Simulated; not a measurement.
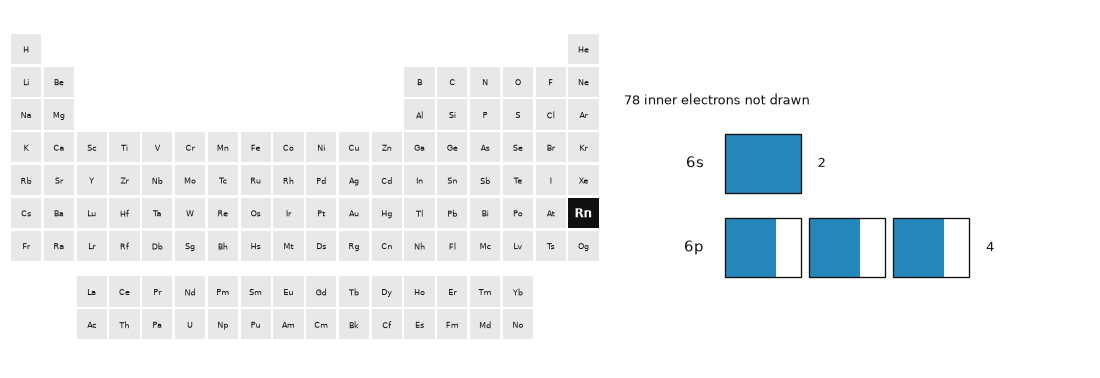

Fig. 1: Left, the place of radon in the periodic table; right, the outer shells as the input fills them: a box for each of the 2l + 1 orbitals, shaded by the share of the shell that is filled, with the electron count at the right.

**Run report: Rn²⁺, atomic calculation**

Rn²⁺ (Z = 86, 84 electrons) in the configuration [Xe] 4f14 5d10 6s2 6p4 (6p1/2: 1, 6p3/2: 3). Computed at this level: Dirac Kohn-Sham, PBE, spin-unpolarised, spherical densities, finite nucleus (the in-house radial solver).

Input file:
```
Z 86
configuration [Hg] 6p1 6p3
relativity Dirac
functional pbe,pbe
spin unpolarised
j_filling energy
nucleus finite rms 5.6915 fm
c 137.035999084
```

Energies in input and log are in hartree, lengths in bohr (the nuclear radius in fm).

Hardware: 1 CPU thread, shared host.

Output:
```
1s1/2   1   2.0000       -3615.23930833
2s1/2   1   2.0000        -658.34507541
2p1/2   1   2.0000        -633.79662449
2p3/2   1   4.0000        -532.71962768
3s1/2   1   2.0000        -161.99545781
3p1/2   1   2.0000        -150.77591457
3p3/2   1   4.0000        -127.91548488
3d3/2   1   4.0000        -109.57167863
3d5/2   1   6.0000        -104.78497992
4s1/2   1   2.0000         -39.17696941
4p1/2   1   2.0000         -34.21592466
4p3/2   1   4.0000         -28.46991891
4d3/2   1   4.0000         -20.40963777
4d5/2   1   6.0000         -19.33893179
4f5/2   1   6.0000          -8.81874369
4f7/2   1   8.0000          -8.55996473
5s1/2   1   2.0000          -8.11390217
5p1/2   1   2.0000          -6.31427552
5p3/2   1   4.0000          -5.11287756
5d3/2   1   4.0000          -2.52580811
5d5/2   1   6.0000          -2.36243605
6s1/2   1   2.0000          -1.48902532
6p1/2   1   1.0000          -1.04040336
6p3/2   1   3.0000          -0.87846226
Etot -23610.73518207253
Ekin 27968.51458518035
Encl -60087.4614196775
Eh 8931.813454957653
Exc -423.6018025330333
err 3.059770293398602e-09
it 15
```

Slater integrals of the outer shells (hartree):

| integral | value |
| --- | --- |
| F0(6p3/2,6p3/2) | 0.3892 |
| F2(6p3/2,6p3/2) | 0.2132 |
| F0(6p3/2,6p1/2) | 0.4093 |
| F2(6p3/2,6p1/2) | 0.2210 |
| G0(6p3/2,6p1/2) | 0.3913 |
| G2(6p3/2,6p1/2) | 0.2156 |
| F0(6p3/2,6s1/2) | 0.4307 |
| G1(6p3/2,6s1/2) | 0.2574 |
| F0(6p3/2,5d5/2) | 0.4772 |
| F2(6p3/2,5d5/2) | 0.1525 |
| G1(6p3/2,5d5/2) | 0.0495 |
| G3(6p3/2,5d5/2) | 0.0453 |
| F0(6p1/2,6p1/2) | 0.4344 |
| F2(6p1/2,6p1/2) | 0.2374 |

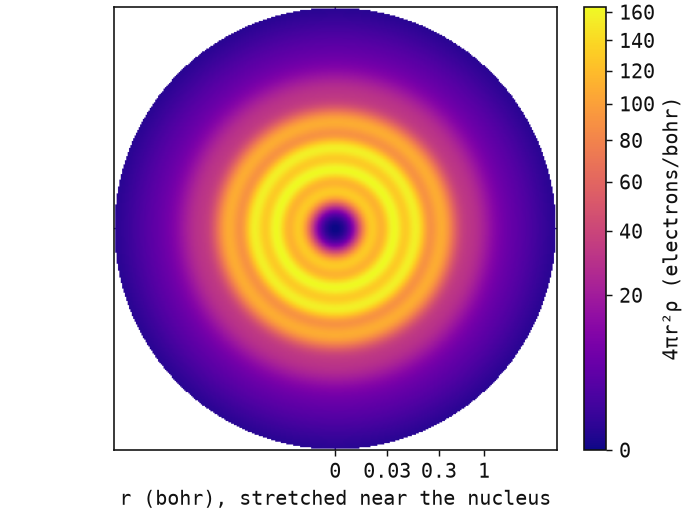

Fig. 2: The radial density 4πr²ρ as a disc about the nucleus, with the radius drawn as r to the power 0.3. There are 4 maxima, at r = 0.00995, 0.0462, 0.129 and 0.326 bohr, parted by minima at 0.0200, 0.0822 and 0.233 bohr, inside which lie 2.1, 11.0 and 30.2 electrons. The configuration has 6 principal shells, so not every shell has a maximum of its own.

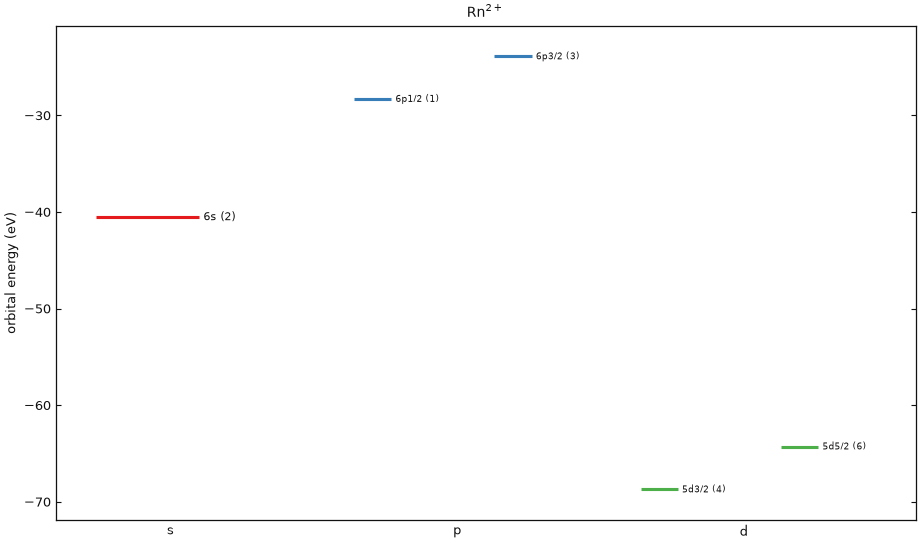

Fig. 3: The outer levels are drawn by angular momentum (occupations in brackets, the lower j at the left of each column). The highest occupied level is 6p3/2 at −23.9 eV. From the top down the occupied levels run 6p3/2 (−23.9 eV), 6p1/2 (−28.3 eV), 6s (−40.5 eV), 5d5/2 (−64.3 eV), 5d3/2 (−68.7 eV). Spin-orbit splittings: 6p 4.41 eV, 5d 4.45 eV.

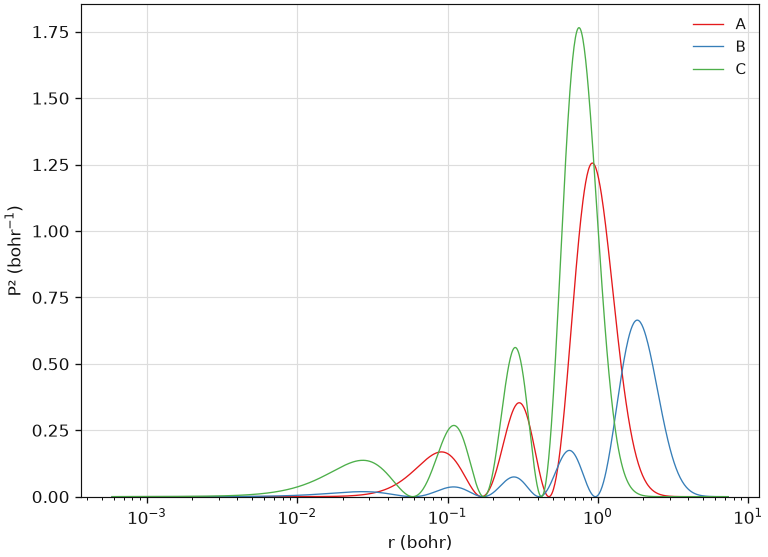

Fig. 4: The radial probability densities P² (large components) of 6p1/2, 5d3/2 and 5p1/2. A is 5d3/2; B is 6p1/2; C is 5p1/2. 5p1/2: outer maximum at 0.749 bohr, ⟨r⟩ = 0.811 bohr, 3 nodes, eigenvalue −171.8 eV; 5d3/2: outer maximum at 0.920 bohr, ⟨r⟩ = 1.05 bohr, 2 nodes, eigenvalue −68.7 eV; 6p1/2: outer maximum at 1.83 bohr, ⟨r⟩ = 2.07 bohr, 4 nodes, eigenvalue −28.3 eV.

Results in brief:

| quantity | value |
| --- | --- |
| outcome | converged |
| total energy | −23610.7352 hartree |
| kinetic energy | 27968.5146 hartree |
| electron–nucleus energy | −60087.4614 hartree |
| Hartree energy | 8931.8135 hartree |
| exchange–correlation energy | −423.601803 hartree |
| radius at density 0.001 e/bohr³ | 4.03 bohr |
| SCF iterations | 15 |

Run time: the run behind this took 0.13 s on one thread (processor not recorded).
